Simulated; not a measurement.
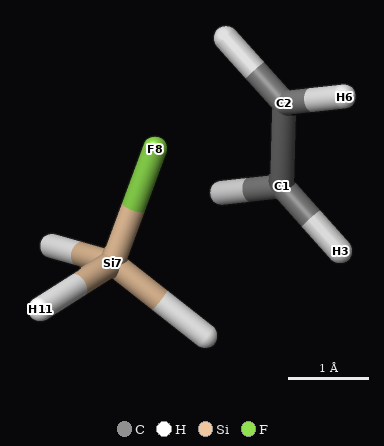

Fig. 1: The structure as given in the input (stick view, seen at a tilt; atoms are numbered from 1 in the order of the input).

# Run report: C2H7FSi, geometry relaxation

The run: geometry relaxation of C2H7FSi, SMILES C=C.[SiH3]F. Method and program: RKS PBE0-D4/def2-TZVP.

Figures and captions count atoms from 1; the log counts them from 0 in places.

## Input
```yaml
crystal:
  periodic: [false, false, false]
  atoms:
    - {symbol: C, position_ang: [0.837359, 0.262105, -1.542567]}
    - {symbol: C, position_ang: [-0.488341, 0.064517, -1.603146]}
    - {symbol: H, position_ang: [1.269269, 1.271995, -1.446825]}
    - {symbol: H, position_ang: [1.551621, -0.576542, -1.588679]}
    - {symbol: H, position_ang: [-0.921740, -0.944551, -1.693364]}
    - {symbol: H, position_ang: [-1.203852, 0.900585, -1.550228]}
    - {symbol: Si, position_ang: [-0.167569, -0.192647, 1.889038]}
    - {symbol: F, position_ang: [-1.642378, -0.237736, 1.167725]}
    - {symbol: H, position_ang: [0.485052, 1.129937, 1.618130]}
    - {symbol: H, position_ang: [0.673468, -1.326430, 1.383099]}
    - {symbol: H, position_ang: [-0.392890, -0.351334, 3.366818]}
basis:
  gaussian: {orbitals: def2-TZVP}
hamiltonian: {xc: pbe0, dispersion: d4}
relax: {f_tol: 0.005, max_steps: 200}
```

Launch command:
```bash
dft run in.yaml --threads 4 --pin off --events-out ev --progress --plain --max-ram 9574MiB
```

## What the program printed
```
Functional definition: PBE0
  name "PBE0"
  cite "Adamo & Barone, J. Chem. Phys. 110, 6158 (1999) doi:10.1063/1.478522"
  cite "Perdew, Burke & Ernzerhof, Phys. Rev. Lett. 77, 3865 (1996) doi:10.1103/PhysRevLett.77.3865"
  parent pbe
  parameter a = 0.25
  parameter kappa = 0.804
  parameter beta = 0.06672455060314922
  exchange = (1 - a)*pbe_x(kappa = kappa, mu = beta*pi^2/3) + a*exact_x
  correlation = pbe_c(beta = beta)
1092 factors; their error is unknown
mean field evaluation 1: about -12770.8113 eV, gradient 5.2e1 eV
mean field evaluation 2: about -12768.2000 eV, gradient 6.5e1 eV
mean field evaluation 4: about -12776.4699 eV, gradient 3.0e0 eV
mean field evaluation 8: about -12776.4884 eV, gradient 2.8e-2 eV
mean field evaluation 16: about -12776.5249 eV, gradient 1.8e-5 eV
mean field -12776.52486317 eV, -469.5286284818 hartree, gradient 1.8e-5 eV, S^2 0.000000; 0 other end points of the search recorded, 0 dependent functions left out
the calculation of the forces begins
reference -12776.52489673 eV, -469.5286297151 hartree; 21, 21 occupied and 151, 151 virtual orbitals, 1092 factors
relax step   1: F+E_penalty+E_count = -12776.66823728 eV  Δ(F+E_penalty+E_count) = +0.000e0 eV  max|allowed force component| = 1.112e0 eV/Å  Δτ_max = 0.0000 Å  (27 SCF iters, accepted)
these checks for a lower state are left out or cut short: starts, cluster_reference, orbital_swaps, neighbouring_geometries, increment
1092 factors; their error is unknown
mean field -12776.59434277 eV, -469.5311818102 hartree, gradient 9.7e-6 eV, S^2 0.000000; 0 other end points of the search recorded, 0 dependent functions left out
the calculation of the forces begins
reference -12776.59437662 eV, -469.5311830539 hartree; 21, 21 occupied and 151, 151 virtual orbitals, 1092 factors
relax step   2: F+E_penalty+E_count = -12776.73016287 eV  Δ(F+E_penalty+E_count) = -6.193e-2 eV  max|allowed force component| = 7.102e-1 eV/Å  Δτ_max = 0.1374 Å  (31 SCF iters, accepted)
these checks for a lower state are left out or cut short: starts, cluster_reference, orbital_swaps, neighbouring_geometries, increment
1092 factors; their error is unknown
mean field -12776.59769049 eV, -469.5313048364 hartree, gradient 8.8e-6 eV, S^2 0.000000; 0 other end points of the search recorded, 0 dependent functions left out
the calculation of the forces begins
reference -12776.59772406 eV, -469.5313060701 hartree; 21, 21 occupied and 151, 151 virtual orbitals, 1092 factors
relax step   3: F+E_penalty+E_count = -12776.73554527 eV  Δ(F+E_penalty+E_count) = -5.382e-3 eV  max|allowed force component| = 2.037e-1 eV/Å  Δτ_max = 0.0511 Å  (31 SCF iters, accepted)
these checks for a lower state are left out or cut short: starts, cluster_reference, orbital_swaps, neighbouring_geometries, increment
1092 factors; their error is unknown
mean field evaluation 32: about -12776.5591 eV, gradient 1.7e0 eV
mean field -12776.60554916 eV, -469.5315936373 hartree, gradient 8.4e-6 eV, S^2 0.000000; 0 other end points of the search recorded, 0 dependent functions left out
the calculation of the forces begins
reference -12776.60558283 eV, -469.5315948748 hartree; 21, 21 occupied and 151, 151 virtual orbitals, 1092 factors
relax step   4: F+E_penalty+E_count = -12776.74305391 eV  Δ(F+E_penalty+E_count) = -7.509e-3 eV  max|allowed force component| = 9.195e-2 eV/Å  Δτ_max = 0.0254 Å  (31 SCF iters, accepted)
these checks for a lower state are left out or cut short: starts, cluster_reference, orbital_swaps, neighbouring_geometries, increment
1092 factors; their error is unknown
mean field -12776.60653945 eV, -469.5316300297 hartree, gradient 8.9e-6 eV, S^2 0.000000; 0 other end points of the search recorded, 0 dependent functions left out
the calculation of the forces begins
reference -12776.60657307 eV, -469.5316312654 hartree; 21, 21 occupied and 151, 151 virtual orbitals, 1092 factors
relax step   5: F+E_penalty+E_count = -12776.74357967 eV  Δ(F+E_penalty+E_count) = -5.258e-4 eV  max|allowed force component| = 4.903e-2 eV/Å  Δτ_max = 0.0305 Å  (31 SCF iters, accepted)
these checks for a lower state are left out or cut short: starts, cluster_reference, orbital_swaps, neighbouring_geometries, increment
1092 factors; their error is unknown
mean field -12776.60657031 eV, -469.5316311640 hartree, gradient 8.8e-6 eV, S^2 0.000000; 0 other end points of the search recorded, 0 dependent functions left out
the calculation of the forces begins
reference -12776.60660390 eV, -469.5316323983 hartree; 21, 21 occupied and 151, 151 virtual orbitals, 1092 factors
relax step   6: F+E_penalty+E_count = -12776.74379626 eV  Δ(F+E_penalty+E_count) = -2.166e-4 eV  max|allowed force component| = 7.889e-3 eV/Å  Δτ_max = 0.0081 Å  (32 SCF iters, accepted)
these checks for a lower state are left out or cut short: starts, cluster_reference, orbital_swaps, neighbouring_geometries, increment
1092 factors; their error is unknown
mean field -12776.60653143 eV, -469.5316297351 hartree, gradient 8.8e-6 eV, S^2 0.000000; 0 other end points of the search recorded, 0 dependent functions left out
the calculation of the forces begins
reference -12776.60656502 eV, -469.5316309693 hartree; 21, 21 occupied and 151, 151 virtual orbitals, 1092 factors
relax step   7: F+E_penalty+E_count = -12776.74379932 eV  Δ(F+E_penalty+E_count) = -3.056e-6 eV  max|allowed force component| = 3.392e-3 eV/Å  Δτ_max = 0.0011 Å  (33 SCF iters, accepted)
1092 factors; their error is unknown
mean field evaluation 64: about -12776.6065 eV, gradient 4.0e-3 eV
```

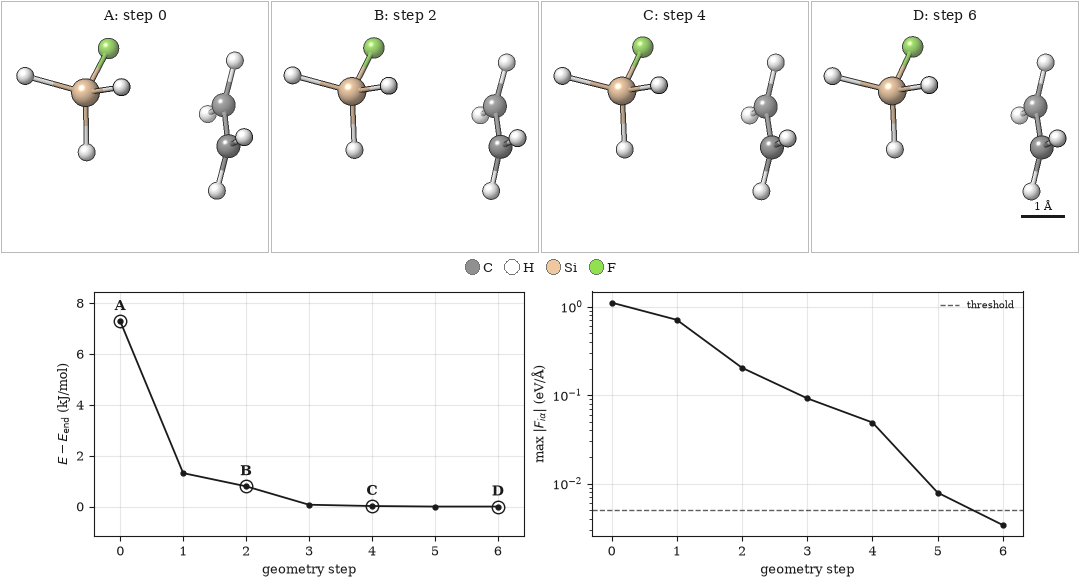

Fig. 2: Frames of the relaxation (ball-and-stick view, seen at a tilt) above the curves, on which the letters mark them (the first geometry is step 0 here and step 1 in the log).

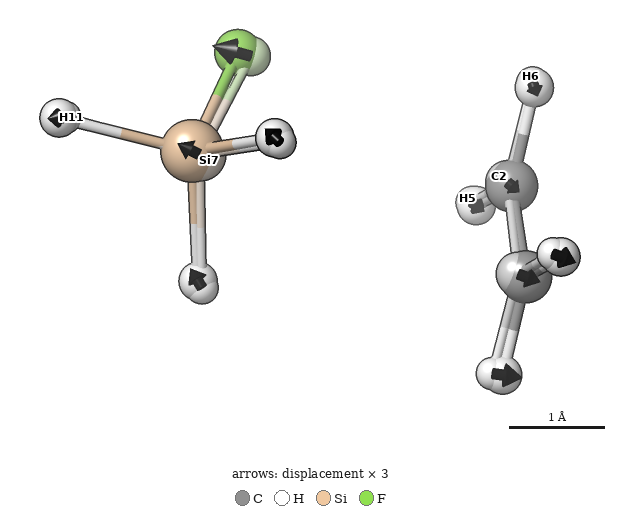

Fig. 3: Start (faint) and end (solid) with the displacements as black arrows, magnified 3 times (ball-and-stick view, seen at a tilt). The two geometries are laid on each other by the best rigid fit. The energy falls by 7.29 kJ/mol in 6 geometry steps. The largest force component goes from 1.1 to 0.0034 eV/Å. F8 moves most after the best rigid fit: 0.15 Å. By element the largest moves are F 0.15 Å, H 0.11 Å, Si 0.09 Å, C 0.09 Å. Among the contacts that change: Si7–F8 1.642 → 1.601 Å, Si7–H10 1.500 → 1.481 Å, C1–C2 1.342 → 1.324 Å, C1–H3 1.103 → 1.085 Å. (Atoms are counted from 1 in the order of the input.)

```
mean field -12776.60653143 eV, -469.5316297351 hartree, gradient 8.8e-6 eV, S^2 0.000000; 1 other end points of the search recorded, 0 dependent functions left out
the calculation of the forces begins
reference -12776.60656502 eV, -469.5316309693 hartree; 21, 21 occupied and 151, 151 virtual orbitals, 1092 factors
Total energy: -12776.74383290 eV, -469.5366754712 hartree
Atom 0 at     0.856682     0.270015    -1.625601 Å, force     0.001408     0.000224     0.000087 eV/Å
Atom 1 at    -0.451711     0.071100    -1.644612 Å, force    -0.003392    -0.000498    -0.000485 eV/Å
Atom 2 at     1.280215     1.265021    -1.539749 Å, force    -0.000202    -0.000540     0.000165 eV/Å
Atom 3 at     1.559144    -0.553612    -1.696441 Å, force    -0.000441     0.000386     0.000124 eV/Å
Atom 4 at    -0.876676    -0.923159    -1.727845 Å, force     0.001335    -0.000112    -0.000033 eV/Å
Atom 5 at    -1.155445     0.892720    -1.570394 Å, force     0.001145     0.000481     0.000144 eV/Å
Atom 6 at    -0.202664    -0.202065     1.968764 Å, force    -0.000907    -0.000210     0.000035 eV/Å
Atom 7 at    -1.662344    -0.251521     1.312207 Å, force     0.000882     0.000186    -0.000220 eV/Å
Atom 8 at     0.419743     1.105509     1.660938 Å, force    -0.000368     0.000448     0.000200 eV/Å
Atom 9 at     0.606119    -1.318152     1.428184 Å, force    -0.000195    -0.000470     0.000242 eV/Å
Atom 10 at    -0.373062    -0.355957     3.434549 Å, force     0.000734     0.000104    -0.000258 eV/Å
Dipole moment:     0.230731     0.012627     0.052418 e Å
```

## Trajectory as extended XYZ (Å, eV, eV/Å), 7 frames, from step=1 to step=7
```
11
Properties=species:S:1:pos:R:3:forces:R:3 step=1 energy=-12776.66824
C     0.8374    0.2621   -1.5426   -0.4440  -0.0631  -0.0428
C    -0.4883    0.0645   -1.6031    0.4688   0.0686   0.0108
H     1.2693    1.2720   -1.4468   -0.2574  -0.5453  -0.0538
H     1.5516   -0.5765   -1.5887   -0.4088   0.4453   0.0214
H    -0.9217   -0.9446   -1.6934    0.2576   0.5447   0.0438
H    -1.2039    0.9006   -1.5502    0.4094  -0.4436  -0.0336
Si   -0.1676   -0.1926    1.8890   -0.7045  -0.0281  -0.2849
F    -1.6424   -0.2377    1.1677    1.1119   0.0307   0.5900
H     0.4851    1.1299    1.6181   -0.1956  -0.3080   0.0256
H     0.6735   -1.3264    1.3831   -0.2387   0.2648   0.0801
H    -0.3929   -0.3513    3.3668    0.0011   0.0341  -0.3567
11
Properties=species:S:1:pos:R:3:forces:R:3 step=2 energy=-12776.73016
C     0.8461    0.2705   -1.6310   -0.0345  -0.0084   0.0564
C    -0.4649    0.0741   -1.6821    0.0327  -0.0027   0.0578
H     1.2710    1.2684   -1.5300   -0.0599  -0.1422  -0.0407
H     1.5507   -0.5592   -1.6732   -0.1005   0.1215  -0.0193
H    -0.8922   -0.9239   -1.7645    0.0651   0.1399  -0.0106
H    -1.1715    0.9000   -1.6213    0.1028  -0.1096  -0.0279
Si   -0.1786   -0.2029    1.9886   -0.6794  -0.0307  -0.2284
F    -1.6527   -0.2507    1.3041    0.7102   0.0287   0.2729
H     0.4517    1.1087    1.6959   -0.0410  -0.0734  -0.0027
H     0.6381   -1.3252    1.4623   -0.0518   0.0663   0.0111
H    -0.3977   -0.3599    3.4512    0.0565   0.0105  -0.0687
11
Properties=species:S:1:pos:R:3:forces:R:3 step=3 energy=-12776.73554
C     0.8451    0.2670   -1.5962    0.1254   0.0295  -0.2037
C    -0.4608    0.0699   -1.6314   -0.0887  -0.0042  -0.2030
H     1.2688    1.2631   -1.5414    0.0137   0.0289   0.1055
H     1.5473   -0.5537   -1.6892    0.0187  -0.0337   0.0968
H    -0.8844   -0.9199   -1.7494   -0.0220  -0.0536   0.0965
H    -1.1627    0.8938   -1.5993   -0.0386   0.0342   0.1005
Si   -0.1866   -0.2018    1.9746   -0.2027  -0.0027  -0.1434
F    -1.6359   -0.2471    1.2844    0.1070   0.0016   0.0731
H     0.4409    1.1020    1.6740    0.0296   0.0458   0.0181
H     0.6262   -1.3153    1.4419    0.0365  -0.0428   0.0095
H    -0.3977   -0.3580    3.4319    0.0212  -0.0030   0.0500
11
Properties=species:S:1:pos:R:3:forces:R:3 step=4 energy=-12776.74305
C     0.8474    0.2691   -1.6214    0.0920   0.0110   0.0232
C    -0.4594    0.0715   -1.6525   -0.0773  -0.0176   0.0331
H     1.2715    1.2630   -1.5294    0.0010   0.0128  -0.0113
H     1.5502   -0.5548   -1.6802    0.0030  -0.0087  -0.0140
H    -0.8847   -0.9224   -1.7323   -0.0035  -0.0148  -0.0173
H    -1.1633    0.8925   -1.5804   -0.0093   0.0176  -0.0149
Si   -0.1907   -0.2016    1.9703   -0.0491   0.0002  -0.0490
F    -1.6371   -0.2470    1.2851   -0.0219  -0.0018   0.0041
H     0.4374    1.1032    1.6717    0.0234   0.0346   0.0074
H     0.6229   -1.3162    1.4394    0.0286  -0.0310   0.0011
H    -0.3941   -0.3575    3.4295    0.0130  -0.0024   0.0375
11
Properties=species:S:1:pos:R:3:forces:R:3 step=5 energy=-12776.74358
C     0.8545    0.2703   -1.6296    0.0490   0.0054   0.0259
C    -0.4528    0.0717   -1.6501   -0.0467  -0.0095   0.0164
H     1.2780    1.2646   -1.5403    0.0057   0.0142  -0.0103
H     1.5569   -0.5534   -1.6950    0.0092  -0.0100  -0.0120
H    -0.8779   -0.9223   -1.7298   -0.0053  -0.0172  -0.0110
H    -1.1564    0.8926   -1.5747   -0.0110   0.0169  -0.0073
Si   -0.2006   -0.2024    1.9729    0.0129   0.0010  -0.0038
F    -1.6557   -0.2508    1.3091   -0.0392  -0.0011  -0.0165
H     0.4240    1.1033    1.6668    0.0083   0.0208   0.0021
H     0.6099   -1.3168    1.4342    0.0117  -0.0192  -0.0015
H    -0.3800   -0.3569    3.4365    0.0053  -0.0013   0.0179
11
Properties=species:S:1:pos:R:3:forces:R:3 step=6 energy=-12776.74380
C     0.8568    0.2701   -1.6261    0.0055   0.0010  -0.0012
C    -0.4515    0.0712   -1.6450   -0.0079  -0.0015   0.0011
H     1.2804    1.2652   -1.5408   -0.0008  -0.0025   0.0005
H     1.5593   -0.5536   -1.6970   -0.0016   0.0020   0.0007
H    -0.8766   -0.9231   -1.7277    0.0023   0.0009  -0.0003
H    -1.1553    0.8928   -1.5708    0.0023   0.0000  -0.0003
Si   -0.2027   -0.2021    1.9691   -0.0062  -0.0010   0.0032
F    -1.6627   -0.2517    1.3131    0.0042   0.0006  -0.0013
H     0.4195    1.1057    1.6617    0.0002  -0.0003  -0.0014
H     0.6058   -1.3185    1.4287    0.0003   0.0007  -0.0012
H    -0.3732   -0.3561    3.4348    0.0018   0.0002   0.0002
11
Properties=species:S:1:pos:R:3:forces:R:3 step=7 energy=-12776.74380
C     0.8567    0.2700   -1.6256    0.0014   0.0002   0.0001
C    -0.4517    0.0711   -1.6446   -0.0034  -0.0005  -0.0005
H     1.2802    1.2650   -1.5397   -0.0002  -0.0005   0.0002
H     1.5591   -0.5536   -1.6964   -0.0004   0.0004   0.0001
H    -0.8767   -0.9232   -1.7278    0.0013  -0.0001   0.0000
H    -1.1554    0.8927   -1.5704    0.0011   0.0005   0.0001
Si   -0.2027   -0.2021    1.9688   -0.0009  -0.0002   0.0000
F    -1.6623   -0.2515    1.3122    0.0009   0.0002  -0.0002
H     0.4197    1.1055    1.6609   -0.0004   0.0004   0.0002
H     0.6061   -1.3182    1.4282   -0.0002  -0.0005   0.0002
H    -0.3731   -0.3560    3.4345    0.0007   0.0001  -0.0003
```

## Summary

- outcome: converged
- total energy: −12776.7438 eV
- mean-field energy: −12776.6066 eV
- dispersion energy: −0.1373 eV
- SCF solution under orbital rotations: stable
- largest force (length of the vector) at the end: 0.003 eV/Å
- dipole moment: 1.14 D
- hardware: 4 threads of Arm Neoverse V1, 23 GiB of memory available, shared host
- wall time: 17 s (CPU time 59 s)
- peak memory: 0.37 GiB
